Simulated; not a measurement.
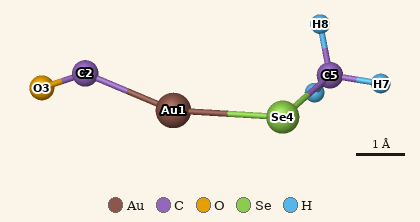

The input geometry (ball-and-stick view, seen at a tilt; atoms are numbered from 1 in the order of the input). Sticks mark near contacts.

## Run report: C$_{2}$H$_{3}$AuOSe, single-point calculation

The run: single-point calculation of C$_{2}$H$_{3}$AuOSe (Au(CO)(SeMe)), multiplicity 3. Method and program: UKS LC-wPBE with omega 0.2 1/bohr/def2-TZVP.

The geometry comes from this level: PBE-D4/def2-SVP.

### The input
```yaml
crystal:
  periodic: [false, false, false]
  atoms:
    - {symbol: Au, position_ang: [0.343515, -1.129037, 1.074560]}
    - {symbol: C, position_ang: [0.725413, -0.974941, 3.091112]}
    - {symbol: O, position_ang: [0.172025, -1.338684, 4.064654]}
    - {symbol: Se, position_ang: [0.729684, -0.777372, -1.393672]}
    - {symbol: C, position_ang: [-0.354940, 0.826227, -1.673733]}
    - {symbol: H, position_ang: [-1.332393, 0.721327, -1.167052]}
    - {symbol: H, position_ang: [-0.476763, 0.988127, -2.761219]}
    - {symbol: H, position_ang: [0.193449, 1.684354, -1.234661]}
basis:
  gaussian: {orbitals: def2-TZVP, initial_orbitals: start.molden}
magnetization: {spin_polarized: true, initial_magnetization: 2}
hamiltonian: {xc: {name: LC-wPBE, parameters: {omega: 0.2/bohr}}}
scf: {omitted_lower_state_checks: [starts]}
output: {orbitals: {seedname: orbitals}}
```

Launched with:
```bash
dft run in.yaml --threads 2 --pin off --events-out ev --progress --plain --max-ram 4352MiB
```

### What the program printed
```
Functional definition: LC-wPBE
  name "LC-wPBE"
  cite "Vydrov & Scuseria, J. Chem. Phys. 125, 234109 (2006) doi:10.1063/1.2409292"
  cite "Heyd & Scuseria, J. Chem. Phys. 120, 7274 (2004) doi:10.1063/1.1668634"
  cite "Ernzerhof & Perdew, J. Chem. Phys. 109, 3313 (1998) doi:10.1063/1.476928"
  cite "Perdew, Burke & Ernzerhof, Phys. Rev. Lett. 77, 3865 (1996) doi:10.1103/PhysRevLett.77.3865"
  parent pbe
  parameter omega = 0.4/bohr
  exchange = pbe_x_sr(omega) + exact_x_lr(omega)
  correlation = pbe_c
  with omega = 0.2/bohr from the input
these checks for a lower state are left out or cut short: starts
1388 factors; their error is unknown
186 factors; integrals over basis functions are off by at most 3.2e-5 eV
mean field evaluation 1: about -73201.4329 eV, gradient 7.9e0 eV
mean field evaluation 2: about -73201.5402 eV, gradient 1.2e-1 eV
mean field evaluation 4: about -73201.4931 eV, gradient 2.1e-3 eV
mean field -73201.49310611 eV, -2690.1052538953 hartree, gradient 3.7e-5 eV, S^2 2.010295; 0 other end points of the search recorded, 0 dependent functions left out
reference -73201.49310614 eV, -2690.1052538965 hartree; 39, 37 occupied and 160, 162 virtual orbitals, 1388 factors
Total energy: -73201.49310614 eV, -2690.1052538965 hartree
Checks for a lower state left out: starts
```

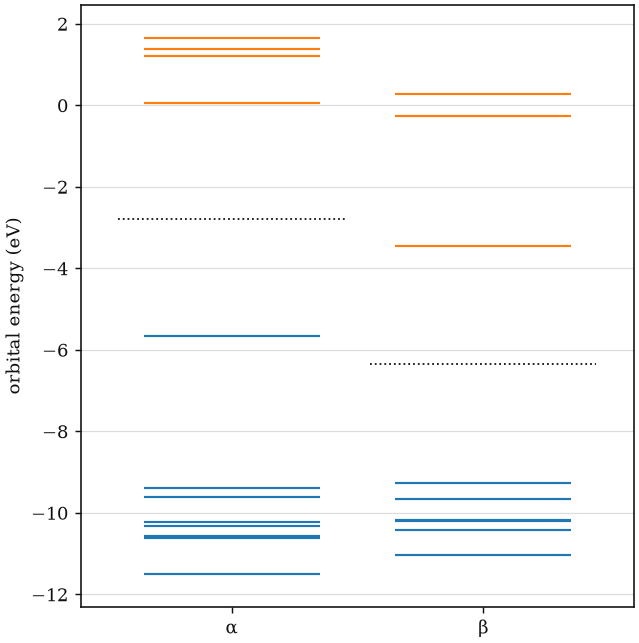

Orbital energies near the frontier for α and β spins; the dotted line parts filled from empty levels, and levels within 0.02 eV of each other stand side by side. α: highest filled −5.66 eV, lowest empty 0.06 eV, 5.72 eV apart; β: highest filled −9.26 eV, lowest empty −3.46 eV, 5.80 eV apart.

### Summary

| quantity | value |
| --- | --- |
| outcome | converged |
| total energy | −73201.4931 eV |
| ⟨S²⟩ | 2.010 |
| SCF solution under orbital rotations | stable |
| HOMO (either spin) | −5.66 eV |
| LUMO (either spin) | −3.46 eV |
| hardware | 2 threads of Arm Neoverse V1, 23 GiB of memory available, shared host |
| wall time | 11 s (CPU time 20 s) |
| peak memory | 0.45 GiB |
